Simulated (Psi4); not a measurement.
**M06-2X/aug-cc-pVDZ run of C2H5F (SMILES CCF)**

What is the vertical electron affinity of C2H5F at M06-2X/aug-cc-pVDZ? 

The calculation is run with Psi4 1.11.

1 further run of the same task is left out (set aside as unsound or not needed).

**Experimental background.**

From NIST CCCBDB, for the gas: dipole moment 1.96 D.

How close the calculation comes is told below.

**1. Starting point**

The species is C2H5F (8 atoms), meant as a singlet with charge 0. As SMILES, `CCF`. The shape is that of a PBE0-D4/def2-TZVP optimisation.

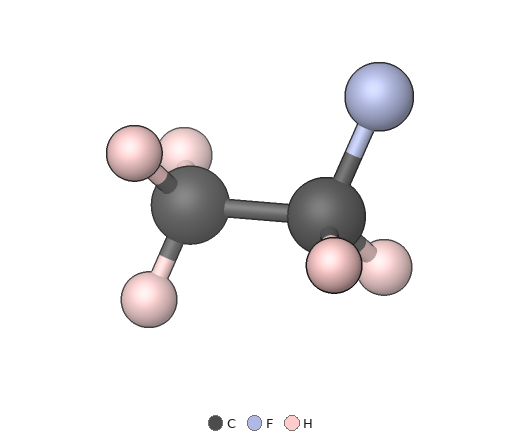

Viewed from a chosen angle; carbon dark grey, fluorine light blue, hydrogen pink.

**2. Energy and gradient at M06-2X/aug-cc-pVDZ**

Contents of c2h5f.xyz:

```xyz
8
C2H5F
C     -0.431700     0.566900    -0.264600
C      0.378400    -0.599100     0.230500
F      1.663300    -0.186400     0.546500
H     -1.443900     0.237400    -0.512600
H      0.018600     0.998500    -1.160400
H     -0.500300     1.343000     0.499800
H      0.464000    -1.381500    -0.529800
H     -0.056300    -1.036000     1.134800
```

Contents of job.py:

```python
import psi4

psi4.set_memory('1600 MB')
psi4.set_num_threads(1)
psi4.core.set_output_file('c2h5f.out', False)

with open('c2h5f.xyz') as f:
    atoms = ''.join(f.readlines()[2:])
mol = psi4.geometry('0 1\n' + atoms + 'symmetry c1')

psi4.set_options({
    'puream': True,
    'e_convergence': 1e-09,
    'd_convergence': 1e-08,
    'scf_type': 'pk',
    'dft_radial_points': 99,
    'dft_spherical_points': 590,
})

energy_value, wavefunction = psi4.gradient("m06-2x/aug-cc-pVDZ", return_wfn=True)
psi4.oeprop(wavefunction, "DIPOLE", "QUADRUPOLE", "WIBERG_LOWDIN_INDICES")
print('gradient / Eh bohr^-1')
print(energy_value.np.round(6))
print(f'energy = {wavefunction.energy():.10f} Eh')
```

Started as:

```bash
$ python job.py
```

c2h5f.out, cut to the lines that bear on the results:

```text
[...]
  Running in c1 symmetry.
[...]
  Nuclear repulsion =   79.415969119109718
[...]
  Multiplicity = 1
[...]
  Nalpha       = 13
  Nbeta        = 13
[...]
    Number of basis functions: 114
[...]
   @RKS iter   1:  -178.81424348223646   -3.60273e-01   5.29544e-03 ADIIS/DIIS
[...]
   @RKS iter  10:  -179.00244505055863   -5.60760e-11   7.32567e-09 DIIS
[...]
    Orbital Energies [Eh]
    ---------------------
    Doubly Occupied:
       1A    -25.243339     2A    -10.621114     3A    -10.546394
       4A     -1.333585     5A     -0.866188     6A     -0.721182
       7A     -0.580588     8A     -0.579650     9A     -0.536637
      10A     -0.473780    11A     -0.458689    12A     -0.412466
      13A     -0.400791
[...]
  @RKS Final Energy:  -179.00244505055863
   => Energetics <=
    Nuclear Repulsion Energy =             79.4159691191097181
    One-Electron Energy =                -402.1206325218962547
    Two-Electron Energy =                 154.8204198763417594
    DFT Exchange-Correlation Energy =     -11.1182015241138661
    Empirical Dispersion Energy =           0.0000000000000000
    VV10 Nonlocal Energy =                  0.0000000000000000
    Total Energy =                       -179.0024450505586344
[...]
  -Total Gradient:
     Atom            X                  Y                   Z
    ------   -----------------  -----------------  -----------------
       1        0.000779259732    -0.002292808796     0.000776231239
       2        0.004037332461     0.003589294537     0.000477561861
       3       -0.005270837335    -0.002032127540    -0.001220537731
       4        0.002588351507     0.001419564670     0.000513957344
       5       -0.001680925400    -0.000910141661     0.002546436722
       6       -0.000101292599    -0.001988119812    -0.002545331857
       7       -0.000869206315     0.001616736603     0.001942405943
       8        0.000517835707     0.000691489687    -0.002509981589
[...]
 Multipole Moments:
 ------------------------------------------------------------------------------------
     Multipole            Electronic (a.u.)      Nuclear  (a.u.)        Total (a.u.)
 ------------------------------------------------------------------------------------
 L = 1.  Multiply by 2.5417464519 to convert [e a0] to [Debye]
 Dipole X            :          4.5594916           -5.2858605           -0.7263689
 Dipole Y            :         -0.7678395            0.6205919           -0.1472476
 Dipole Z            :          1.5844176           -1.7809000           -0.1964824
 Magnitude           :                                                    0.7667457
 L = 2.  Multiply by 1.3450342976 to convert [e a0^2] to [Debye ang]
 Quadrupole XX       :        -97.5948168           82.4866906          -15.1081262
 Quadrupole XY       :         22.8678456          -22.7465654            0.1212803
[...]
```

On the terminal:

```text
gradient / Eh bohr^-1
[[ 0.000779 -0.002293  0.000776]
 [ 0.004037  0.003589  0.000478]
 [-0.005271 -0.002032 -0.001221]
 [ 0.002588  0.00142   0.000514]
 [-0.001681 -0.00091   0.002546]
 [-0.000101 -0.001988 -0.002545]
 [-0.000869  0.001617  0.001942]
 [ 0.000518  0.000691 -0.00251 ]]
energy = -179.0024450506 Eh
```

Run time: 51 s. Hardware: 1 thread of AMD EPYC 9R45 (Zen 5), shared host; peak memory 0.7 GiB.

**3. The doublet anion: a single-point energy at UM06-2X/aug-cc-pVDZ**

c2h5f.xyz is that of step 2.

Contents of calc.py:

```python
import psi4

psi4.set_memory(1600000000)
psi4.set_num_threads(1)
psi4.set_output_file('psi4.out', False)

with open('c2h5f.xyz') as f:
    atoms = ''.join(f.readlines()[2:])
m = psi4.geometry('-1 2\n' + atoms + 'symmetry c1\nno_reorient\nno_com')

psi4.set_options({
    'reference': 'uks',
    'puream': True,
    'e_convergence': 1e-09,
    'd_convergence': 1e-08,
    'scf_type': 'pk',
    'dft_radial_points': 99,
    'dft_spherical_points': 590,
    'maxiter': 100,
})

energy_value, wavefunction = psi4.energy("m06-2x/aug-cc-pVDZ", molecule=m, return_wfn=True)
psi4.oeprop(wavefunction, "MULLIKEN_CHARGES", "MAYER_INDICES", "QUADRUPOLE", title="M06-2X")
print('E =', round(energy_value, 9))
for k, v in sorted(psi4.core.scalar_variables().items()):
    print(f'{k:45s} {v:18.10f}')
```

Started as:

```bash
$ python calc.py
```

psi4.out, cut to the lines that bear on the results:

```text
[...]
  Running in c1 symmetry.
[...]
  Nuclear repulsion =   79.415969119109732
[...]
  Multiplicity = 2
[...]
  Nalpha       = 14
  Nbeta        = 13
[...]
    Number of basis functions: 114
[...]
   @UKS iter   1:  -178.44596968517536    8.00121e-03   7.32111e-03 DIIS/ADIIS
[...]
   @UKS iter  18:  -178.97449075423091   -1.27613e-11   7.16794e-09 DIIS
[...]
   @S^2 Observed:                7.503887910E-01
[...]
  @UKS Final Energy:  -178.97449075423091
   => Energetics <=
    Nuclear Repulsion Energy =             79.4159691191097323
    One-Electron Energy =                -405.4884318971128891
    Two-Electron Energy =                 158.2539762750485579
    DFT Exchange-Correlation Energy =     -11.1560042512763058
    Empirical Dispersion Energy =           0.0000000000000000
    VV10 Nonlocal Energy =                  0.0000000000000000
    Total Energy =                       -178.9744907542309136
[...]
 Multipole Moments:
 ------------------------------------------------------------------------------------
     Multipole            Electronic (a.u.)      Nuclear  (a.u.)        Total (a.u.)
 ------------------------------------------------------------------------------------
 L = 1.  Multiply by 2.5417464519 to convert [e a0] to [Debye]
 Dipole X            :        -24.0111398           24.8158835            0.8047437
 Dipole Y            :          3.4554215           -3.2302978            0.2251237
 Dipole Z            :         -7.6066133            7.8342376            0.2276243
 Magnitude           :                                                    0.8660865
 L = 2.  Multiply by 1.3450342976 to convert [e a0^2] to [Debye ang]
 Quadrupole XX       :       -142.9039139          105.0977580          -37.8061559
 Quadrupole XY       :         26.0705021          -25.7035782            0.3669239
[...]
  Mulliken Charges: (a.u.)
   Center  Symbol    Alpha    Beta     Spin     Total
       1     C     1.70056  2.56637 -0.86582  1.73307
       2     C     1.58797  2.43075 -0.84278  1.98128
       3     F     4.73438  4.71407  0.02030 -0.44845
       4     H     1.32925  0.63075  0.69849 -0.96000
       5     H     1.08858  0.63574  0.45284 -0.72432
       6     H     1.08872  0.63584  0.45288 -0.72456
       7     H     1.23534  0.69325  0.54208 -0.92859
       8     H     1.23521  0.69321  0.54200 -0.92842
   Total alpha = 14.00000, Total beta = 13.00000, Total charge = -1.00000
[...]
```

Standard output:

```text
E = -178.974490754
CURRENT ENERGY                                   -178.9744907542
CURRENT REFERENCE ENERGY                         -178.9744907542
DD SOLVATION ENERGY                                 0.0000000000
DFT FUNCTIONAL TOTAL ENERGY                      -178.9744907542
DFT TOTAL ENERGY                                 -178.9744907542
DFT VV10 ENERGY                                     0.0000000000
DFT XC ENERGY                                     -11.1560042513
GRID ELECTRONS ALPHA                               14.0000944096
GRID ELECTRONS BETA                                12.9999998888
GRID ELECTRONS TOTAL                               27.0000942984
NUCLEAR REPULSION ENERGY                           79.4159691191
ONE-ELECTRON ENERGY                              -405.4884318971
PCM POLARIZATION ENERGY                             0.0000000000
PE ENERGY                                           0.0000000000
SCF ITERATION ENERGY                             -178.9744907542
SCF ITERATIONS                                     18.0000000000
SCF TOTAL ENERGY                                 -178.9744907542
TWO-ELECTRON ENERGY                               158.2539762750
XC GRID RADIAL POINTS                              99.0000000000
XC GRID SPHERICAL POINTS                          590.0000000000
XC GRID TOTAL POINTS                           447150.0000000000
```

It took 1.9 min on 1 thread of AMD EPYC 9R45 (Zen 5), shared host; peak memory 0.7 GiB.

**4. What came out**

Level: M06-2X/aug-cc-pVDZ.

| quantity | value |
| --- | --- |
| singlet C2H5F: total energy | -179.00245 Eh |
| singlet C2H5F: dipole moment | 1.95 D |
| singlet C2H5F: HOMO energy | -10.91 eV |
| singlet C2H5F: LUMO energy | -0.04 eV |
| singlet C2H5F: HOMO–LUMO gap | 10.87 eV |
| singlet C2H5F: largest force on an atom | 0.297 eV/Å |
| doublet anion: total energy | -178.97449 Eh |
| doublet anion: HOMO energy (highest over α and β) | 1.38 eV |
| doublet anion: LUMO energy (lowest over α and β) | 2.84 eV |
| doublet anion: ⟨S²⟩ | 0.750 |
| vertical electron affinity (to the doublet anion) | -0.761 eV |

In words: The anion lies 0.76 eV (17.5 kcal/mol) above the neutral: the electron isn't bound at this level, and such a value depends on the basis. The largest force (singlet C2H5F) is 0.30 eV/Å: the shape isn't a stationary point for this species at this level. At M06-2X/aug-cc-pVDZ: Experiment gives 1.96 D for the dipole moment (NIST CCCBDB), so the computed value is 0.01 D (0.6 %) too low. Mulliken charges (doublet anion) run from -0.96 on H4 to +1.98 on C2; in a basis this large or diffuse they mean little. The HOMO (doublet anion) lies at positive energy, 1.38 eV; only total energies tell whether the electron is bound.
